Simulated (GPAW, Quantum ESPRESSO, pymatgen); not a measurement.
## How much do settings move the PBEsol cell of VPt3?

The experiment: a structure determination of VPt3 (Metallurgical Transactions 4 455 1973; from the Crystallography Open Database) gives coordinates of symmetry Pm-3m and, in the standard setting, a = 3.8790 Å; the temperature isn't stated. Of 1 other database entry left by a screen for date, conditions and known doubts (one for each paper, copies merged, outliers from papers on other subjects dropped), 1 agrees within 0.3 % on the edges; its volume differs by -0.7 %. The database also has entries of this formula in I4/mmm, which weren't examined. The calculations give a static lattice, without the thermal and zero-point expansion that the measured cell holds, so a cell somewhat smaller than measured can be the better one. Before PBEsol is judged against this, how far do numerical settings move its result?

Method: plane-wave DFT, scalar-relativistic, without spin-orbit coupling; levels PBEsol, program as each step says, in Quantum ESPRESSO 7.5.

## 1. Starting point

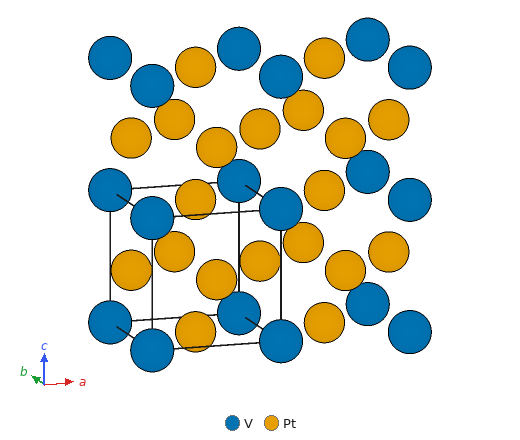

The starting structure, seen slightly off an axis (vanadium blue, platinum orange). 2×1×2 cells are drawn. Some periodic images of atoms are drawn too.

## 2. PBEsol, the base run (Quantum ESPRESSO, GBRV 1.5 ultrasoft)

PBEsol is the base level; it sets the cell against which the other runs are read. The cutoff is 544 eV.

File pw.in:

```
&control
  calculation = 'vc-relax'
  pseudo_dir = './'
  outdir = './tmp'
  disk_io = 'none'
  tstress = .true.
  tprnfor = .true.
  forc_conv_thr = 3.89e-04
  etot_conv_thr = 1.0e-4
  nstep = 60
/
&system
  ibrav = 0
  nat = 4
  ntyp = 2
  ecutwfc = 40
  ecutrho = 240
  occupations = 'smearing'
  smearing = 'fd'
  degauss = 0.00367
  nspin = 2
  starting_magnetization(1) = 0.40
/
&electrons
  conv_thr = 2.0e-08
  mixing_beta = 0.4
  electron_maxstep = 120
/
&ions
/
&cell
  press_conv_thr = 0.15
/
ATOMIC_SPECIES
  V 50.941 v_pbesol_v1.4.uspp.F.UPF
  Pt 195.084 pt_pbesol_v1.4.uspp.F.UPF
CELL_PARAMETERS angstrom
  3.87900000 0.00000000 0.00000000
  0.00000000 3.87900000 0.00000000
  0.00000000 0.00000000 3.87900000
ATOMIC_POSITIONS crystal
  V 0.00000000 0.00000000 0.00000000
  Pt 0.00000000 0.50000000 0.50000000
  Pt 0.50000000 0.00000000 0.50000000
  Pt 0.50000000 0.50000000 0.00000000
K_POINTS automatic
  9 9 9 0 0 0
```

Launch:

```
$ OMP_NUM_THREADS=1 mpirun -n 4 pw.x -nk 4 -in pw.in > pw.x.log
```

The program printed:

```text
Program PWSCF v.7.5 starts

     This program is part of the open-source Quantum ESPRESSO suite
     for quantum simulation of materials; please cite
         "P. Giannozzi et al., J. Phys.:Condens. Matter 21 395502 (2009);
         "P. Giannozzi et al., J. Phys.:Condens. Matter 29 465901 (2017);
         "P. Giannozzi et al., J. Chem. Phys. 152 154105 (2020);
          URL
     in publications or presentations arising from this work. More details at

     Parallel version (MPI & OpenMP), running on       4 processor cores
     Number of MPI processes:                 4
     Threads/MPI process:                     1

     MPI processes distributed on     1 nodes
     35556 MiB available memory on the printing compute node when the environment starts

     Current dimensions of program PWSCF are:
     Max number of different atomic species (ntypx) = 10
     Max number of k-points (npk) =  40000
     Max angular momentum in pseudopotentials (lmaxx) =  4
     Message from routine setup:
     using ibrav=0 with symmetry is DISCOURAGED, use correct ibrav instead

     K-points division:     npool     =       4
     Subspace diagonalization in iterative solution of the eigenvalue problem:
     a serial algorithm will be used

     G-vector sticks info
     --------------------
     sticks:   dense  smooth     PW     G-vecs:    dense   smooth      PW
     Sum        1033     673    213                24837    13397    2301

     Using Slab Decomposition

     bravais-lattice index     =            0
     lattice parameter (alat)  =       7.3302  a.u.
     unit-cell volume          =     393.8728 (a.u.)^3
     number of atoms/cell      =            4
     number of atomic types    =            2
     number of electrons       =        61.00
     number of Kohn-Sham states=           37
     kinetic-energy cutoff     =      40.0000  Ry
     charge density cutoff     =     240.0000  Ry
     scf convergence threshold =      2.0E-08
     mixing beta               =       0.4000
     number of iterations used =            8  plain     mixing
     energy convergence thresh.=      1.0E-04
     force convergence thresh. =      3.9E-04
     press convergence thresh. =      1.5E-01
     Exchange-correlation= SLA  PW   PSX  PSC
                           (   1   4  10   8   0   0   0)
     nstep                     =           60

     celldm(1)=   7.330248  celldm(2)=   0.000000  celldm(3)=   0.000000
     celldm(4)=   0.000000  celldm(5)=   0.000000  celldm(6)=   0.000000

     crystal axes: (cart. coord. in units of alat)
               a(1) = (   1.000000   0.000000   0.000000 )
               a(2) = (   0.000000   1.000000   0.000000 )
               a(3) = (   0.000000   0.000000   1.000000 )

     reciprocal axes: (cart. coord. in units 2 pi/alat)
               b(1) = (  1.000000  0.000000  0.000000 )
               b(2) = (  0.000000  1.000000  0.000000 )
               b(3) = (  0.000000  0.000000  1.000000 )

     PseudoPot. # 1 for V  read from file:
     ./v_pbesol_v1.4.uspp.F.UPF
     Pseudo is Ultrasoft + core correction, Zval = 13.0
     Generated by new atomic code, or converted to UPF format
     Using radial grid of  853 points,  6 beta functions with:
                l(1) =   0
                l(2) =   0
                l(3) =   1
                l(4) =   1
                l(5) =   2
                l(6) =   2
     Q(r) pseudized with  8 coefficients,  rinner =    1.100   1.100   1.100
                                                       1.100   1.100

     PseudoPot. # 2 for Pt read from file:
     ./pt_pbesol_v1.4.uspp.F.UPF
     Pseudo is Ultrasoft + core correction, Zval = 16.0
     Generated by new atomic code, or converted to UPF format
     Using radial grid of  985 points,  6 beta functions with:
                l(1) =   0
                l(2) =   0
                l(3) =   1
                l(4) =   1
[...]
Q(r) pseudized with  8 coefficients,  rinner =    1.300   1.300   1.300
                                                       1.300   1.300

     atomic species   valence    mass     pseudopotential
     V                13.00    50.94100     V ( 1.00)
     Pt               16.00   195.08400     Pt( 1.00)

     Starting magnetic structure
     atomic species   magnetization
     V               0.400
     Pt              0.000

     48 Sym. Ops., with inversion, found

   Cartesian axes

     site n.     atom                  positions (alat units)
         1        V      tau(   1) = (   0.0000000   0.0000000   0.0000000  )
         2        Pt     tau(   2) = (   0.0000000   0.5000000   0.5000000  )
         3        Pt     tau(   3) = (   0.5000000   0.0000000   0.5000000  )
         4        Pt     tau(   4) = (   0.5000000   0.5000000   0.0000000  )

     number of k points=    35  Fermi-Dirac smearing, width (Ry)=  0.0037
     [... k-point list left out ...]

     Dense  grid:    24837 G-vectors     FFT dimensions: (  40,  40,  40)

     Smooth grid:    13397 G-vectors     FFT dimensions: (  30,  30,  30)

     Estimated max dynamical RAM per process >      69.76 MB

     Estimated total dynamical RAM >     242.66 MB

     Check: negative core charge=   -0.000002
[...]
Using radial grid of  985 points,  6 beta functions with:
[...]
l(2) =   0
                l(3) =   1
                l(4) =   1
                l(5) =   2
                l(6) =   2
     Q(r) pseudized with  8 coefficients,  rinner =    1.300   1.300   1.300
                                                       1.300   1.300

     atomic species   valence    mass     pseudopotential
     V                13.00    50.94100     V ( 1.00)
     Pt               16.00   195.08400     Pt( 1.00)

     Starting magnetic structure
     atomic species   magnetization
     V               0.120
     Pt             -0.006

     48 Sym. Ops., with inversion, found

   Cartesian axes

     site n.     atom                  positions (alat units)
         1        V      tau(   1) = (   0.0000000   0.0000000   0.0000000  )
         2        Pt     tau(   2) = (   0.0000000   0.4980328   0.4980328  )
         3        Pt     tau(   3) = (   0.4980328   0.0000000   0.4980328  )
         4        Pt     tau(   4) = (   0.4980328   0.4980328   0.0000000  )

     number of k points=    35  Fermi-Dirac smearing, width (Ry)=  0.0037
     [... k-point list left out ...]

     Dense  grid:    24405 G-vectors     FFT dimensions: (  40,  40,  40)

     Smooth grid:    13301 G-vectors     FFT dimensions: (  30,  30,  30)

     Estimated max dynamical RAM per process >      69.24 MB

     Estimated total dynamical RAM >     241.22 MB

     Check: negative core charge=   -0.000002
     Generating pointlists ...

     Initial potential from superposition of free atoms

     starting charge      59.4988, renormalised to      61.0000

[...]
Starting wfcs are   46 randomized atomic wfcs

[...]
per-process dynamical memory:    49.0 Mb

     Self-consistent Calculation

[...]
total energy              =    -776.77411579 Ry
[...]
iteration # 14     ecut=    40.00 Ry     beta= 0.40
     Davidson diagonalization with overlap
     ethr =  1.81E-08,  avg # of iterations =  2.4

[...]
total cpu time spent up to now is      107.3 secs

     total energy              =    -776.77413012 Ry
     estimated scf accuracy    <       0.00001443 Ry

     total magnetization       =     1.26 Bohr mag/cell
     absolute magnetization    =     1.77 Bohr mag/cell

     iteration # 15     ecut=    40.00 Ry     beta= 0.40
     Davidson diagonalization with overlap
     ethr =  1.81E-08,  avg # of iterations =  1.0

[...]
total cpu time spent up to now is      108.7 secs

     total energy              =    -776.77413007 Ry
     estimated scf accuracy    <       0.00000394 Ry

     total magnetization       =     1.26 Bohr mag/cell
     absolute magnetization    =     1.77 Bohr mag/cell

     iteration # 16     ecut=    40.00 Ry     beta= 0.40
     Davidson diagonalization with overlap
     ethr =  6.46E-09,  avg # of iterations =  1.2

     negative rho (up, down):  2.482E-01 2.504E-01

     total cpu time spent up to now is      110.1 secs

     total energy              =    -776.77413035 Ry
     estimated scf accuracy    <          7.4E-09 Ry

     total magnetization       =     1.26 Bohr mag/cell
     absolute magnetization    =     1.77 Bohr mag/cell

     iteration # 17     ecut=    40.00 Ry     beta= 0.40
     Davidson diagonalization with overlap
     ethr =  1.21E-11,  avg # of iterations =  4.5

     negative rho (up, down):  2.482E-01 2.504E-01

     total cpu time spent up to now is      112.6 secs

     total energy              =    -776.77413037 Ry
     estimated scf accuracy    <          6.1E-09 Ry

     total magnetization       =     1.26 Bohr mag/cell
     absolute magnetization    =     1.77 Bohr mag/cell

     iteration # 18     ecut=    40.00 Ry     beta= 0.40
     Davidson diagonalization with overlap
     ethr =  9.95E-12,  avg # of iterations =  1.9

     negative rho (up, down):  2.482E-01 2.504E-01

     Magnetic moment per site  (integrated on atomic sphere of radius R)
     atom   1 (R=0.292)  charge= 11.4631  magn=  1.3772
     atom   2 (R=0.292)  charge= 14.0375  magn= -0.0772
     atom   3 (R=0.292)  charge= 14.0375  magn= -0.0772
     atom   4 (R=0.292)  charge= 14.0375  magn= -0.0772

     total cpu time spent up to now is      114.2 secs

     End of self-consistent calculation
     [... eigenvalues left out ...]
     the Fermi energy is    22.0213 ev

!    total energy              =    -776.77413037 Ry
     estimated scf accuracy    <          1.2E-10 Ry
     smearing contrib. (-TS)   =      -0.00255313 Ry
     internal energy E=F+TS    =    -776.77157724 Ry

     The total energy is F=E-TS. E is the sum of the following terms:
     one-electron contribution =    -102.28269194 Ry
     hartree contribution      =     101.31818557 Ry
     xc contribution           =    -189.57928724 Ry
     ewald contribution        =    -586.22778364 Ry

     total magnetization       =     1.26 Bohr mag/cell
     absolute magnetization    =     1.77 Bohr mag/cell

     convergence has been achieved in  18 iterations

     negative rho (up, down):  2.482E-01 2.504E-01

     Forces acting on atoms (cartesian axes, Ry/au):

     atom    1 type  1   force =     0.00000000    0.00000000    0.00000000
     atom    2 type  2   force =     0.00000000    0.00000000    0.00000000
     atom    3 type  2   force =     0.00000000    0.00000000    0.00000000
     atom    4 type  2   force =     0.00000000    0.00000000    0.00000000

     Total force =     0.000000     Total SCF correction =     0.000000

     Computing stress (Cartesian axis) and pressure

     negative rho (up, down):  2.482E-01 2.504E-01
          total   stress  (Ry/bohr**3)                   (kbar)     P=       -0.01
  -0.00000009   0.00000000   0.00000000           -0.01        0.00        0.00
   0.00000000  -0.00000009   0.00000000            0.00       -0.01        0.00
   0.00000000   0.00000000  -0.00000009            0.00        0.00       -0.01

     Message from routine punch:
     Nothing written, as per user request (disk_io='none')

     [... timings left out ...]
=------------------------------------------------------------------------------=
   JOB DONE.
=------------------------------------------------------------------------------=
```

Wall time 1.9 min (4 MPI ranks of Arm Neoverse V1, shared host); peak memory 0.45 GiB; 7.7 min of CPU time.

Step by step:

```
step  energy less that of the first step (eV)  largest force (eV/Å)  volume (Å³)
   1                                   0.0000                0.0000        58.37
   2                                  -0.0059                0.0000        57.42
   3                                  -0.0069                0.0000        57.69
   4                                  -0.0069                0.0000        57.68
   5                                  -0.0034                0.0000        57.68
```

```
conventional cell, symmetrised  before  after  change
                         a (Å)   3.879  3.864  -0.4 %
                         b (Å)   3.879  3.864  -0.4 %
                         c (Å)   3.879  3.864  -0.4 %
              volume (Å³/atom)   14.59  14.42  -1.2 %
```

The relaxed structure:

```
CELL_PARAMETERS angstrom
3.86374 0.00000 0.00000
0.00000 3.86374 0.00000
0.00000 0.00000 3.86374
ATOMIC_POSITIONS crystal
V 0.00000 0.00000 0.00000
Pt 0.00000 0.50000 0.50000
Pt 0.50000 0.00000 0.50000
Pt 0.50000 0.50000 0.00000
```

Quantum ESPRESSO ends a cell relaxation with one calculation on a basis chosen anew, whose energy isn't comparable with those of the walk. The program keeps the symmetry of the start, so no distortion to lower symmetry was tested.

Conventional cell: a = 3.8637 Å (-0.39 %); volume 14.420 Å³ an atom; total moment 1.26 μB a primitive cell.

PBEsol: volume error -1.2 %.

## 3. PBEsol, k-mesh 4×4×4

This run takes the base input with another k-mesh, to see whether the cell has converged in Brillouin-zone sampling.

Edit pw.in of step 2 so:

```diff
@@ -46,2 +46,2 @@
 K_POINTS automatic
-  9 9 9 0 0 0
+  4 4 4 0 0 0
```

The program printed:

```text
[banner, memory and clock lines left out]
Program PWSCF v.7.5 starts

          URL

     Message from routine setup:
     using ibrav=0 with symmetry is DISCOURAGED, use correct ibrav instead

     G-vector sticks info

     bravais-lattice index     =            0
     lattice parameter (alat)  =       7.3302  a.u.
     unit-cell volume          =     393.8728 (a.u.)^3
     number of atoms/cell      =            4
[...]
Computing stress (Cartesian axis) and pressure

     negative rho (up, down):  2.603E-01 2.620E-01
          total   stress  (Ry/bohr**3)                   (kbar)     P=        0.04
[...]
0.00000000   0.00000027   0.00000000            0.00        0.04        0.00
   0.00000000   0.00000000   0.00000027            0.00        0.00        0.04

     Message from routine punch:
     Nothing written, as per user request (disk_io='none')

     [... timings left out ...]
[key lines of the parts left out:]
!    total energy              =    -776.77355727 Ry
total magnetization       =     1.35 Bohr mag/cell
the Fermi energy is    22.1090 ev
convergence has been achieved in  21 iterations
```

The job ended after 44 s (4 MPI ranks; peak memory 0.41 GiB; 2.9 min of CPU time).

Conventional cell: a = 3.8632 Å (-0.41 %); volume 14.413 Å³ an atom; total moment 1.35 μB a primitive cell.

PBEsol, k-mesh 4×4×4: volume error -1.2 %, against -1.2 % for PBEsol; the edges move by 0.02 % at most.

## 4. PBEsol, cutoff 735 eV

This run takes the base input with another plane-wave cutoff, for wavefunctions and density alike. Stress converges more slowly with the basis than energy does, so cells feel a low cutoff first.

Edit pw.in of step 3 so:

```diff
@@ -15,4 +15,4 @@
   ntyp = 2
-  ecutwfc = 40
-  ecutrho = 240
+  ecutwfc = 54
+  ecutrho = 324
   occupations = 'smearing'
@@ -46,2 +46,2 @@
 K_POINTS automatic
-  4 4 4 0 0 0
+  9 9 9 0 0 0
```

The program printed:

```text
[banner, memory and clock lines left out]
Program PWSCF v.7.5 starts

          URL

     Message from routine setup:
     using ibrav=0 with symmetry is DISCOURAGED, use correct ibrav instead

     G-vector sticks info

     bravais-lattice index     =            0
     lattice parameter (alat)  =       7.3302  a.u.
     unit-cell volume          =     393.8728 (a.u.)^3
     number of atoms/cell      =            4
[...]
Computing stress (Cartesian axis) and pressure

     negative rho (up, down):  2.551E-01 2.571E-01
          total   stress  (Ry/bohr**3)                   (kbar)     P=        0.09
[...]
0.00000000   0.00000061   0.00000000            0.00        0.09        0.00
   0.00000000   0.00000000   0.00000061            0.00        0.00        0.09

     Message from routine punch:
     Nothing written, as per user request (disk_io='none')

     [... timings left out ...]
[key lines of the parts left out:]
!    total energy              =    -776.77890924 Ry
total magnetization       =     1.26 Bohr mag/cell
the Fermi energy is    21.9512 ev
convergence has been achieved in  18 iterations
```

Run time: 3.2 min. Hardware: 4 MPI ranks; peak memory 0.56 GiB.

Conventional cell: a = 3.8669 Å (-0.31 %); volume 14.455 Å³ an atom; total moment 1.26 μB a primitive cell.

PBEsol, cutoff 735 eV: volume error -0.9 %, against -1.2 % for PBEsol; the edges move by 0.08 % at most.

## 5. PBEsol, k-mesh 7×7×7

This run takes the base input with another k-mesh, to see whether the cell has converged in Brillouin-zone sampling.

Edit pw.in of step 4 so:

```diff
@@ -15,4 +15,4 @@
   ntyp = 2
-  ecutwfc = 54
-  ecutrho = 324
+  ecutwfc = 40
+  ecutrho = 240
   occupations = 'smearing'
@@ -46,2 +46,2 @@
 K_POINTS automatic
-  9 9 9 0 0 0
+  7 7 7 0 0 0
```

The program printed:

```text
[banner, memory and clock lines left out]
Program PWSCF v.7.5 starts

          URL

     Message from routine setup:
     using ibrav=0 with symmetry is DISCOURAGED, use correct ibrav instead

     G-vector sticks info

     bravais-lattice index     =            0
     lattice parameter (alat)  =       7.3302  a.u.
     unit-cell volume          =     393.8728 (a.u.)^3
     number of atoms/cell      =            4
[...]
Computing stress (Cartesian axis) and pressure

     negative rho (up, down):  2.482E-01 2.504E-01
          total   stress  (Ry/bohr**3)                   (kbar)     P=        0.03
[...]
0.00000000   0.00000017   0.00000000            0.00        0.03        0.00
   0.00000000   0.00000000   0.00000017            0.00        0.00        0.03

     Message from routine punch:
     Nothing written, as per user request (disk_io='none')

     [... timings left out ...]
[key lines of the parts left out:]
!    total energy              =    -776.77408107 Ry
total magnetization       =     1.28 Bohr mag/cell
the Fermi energy is    22.0315 ev
convergence has been achieved in  18 iterations
```

Run time: 70 s. Hardware: 4 MPI ranks; peak memory 0.43 GiB; 4.7 min of CPU time.

Conventional cell: a = 3.8640 Å (-0.39 %); volume 14.423 Å³ an atom; total moment 1.28 μB a primitive cell.

PBEsol, k-mesh 7×7×7: volume error -1.2 %, against -1.2 % for PBEsol; the edges move by 0.01 % at most.

(Continued in part 2 of 2.)

[Logs are printed without paths, hosts, clocks, repeated set-up lines and the standing remarks that a program may print on its own settings, such as how far it seeks lower states.]

[Hosts, paths, dates, database ids (printed as entryN), source tags and the programs' standing remarks are cut or masked in the printed files.]

[Quantum ESPRESSO's closing line is left out.]
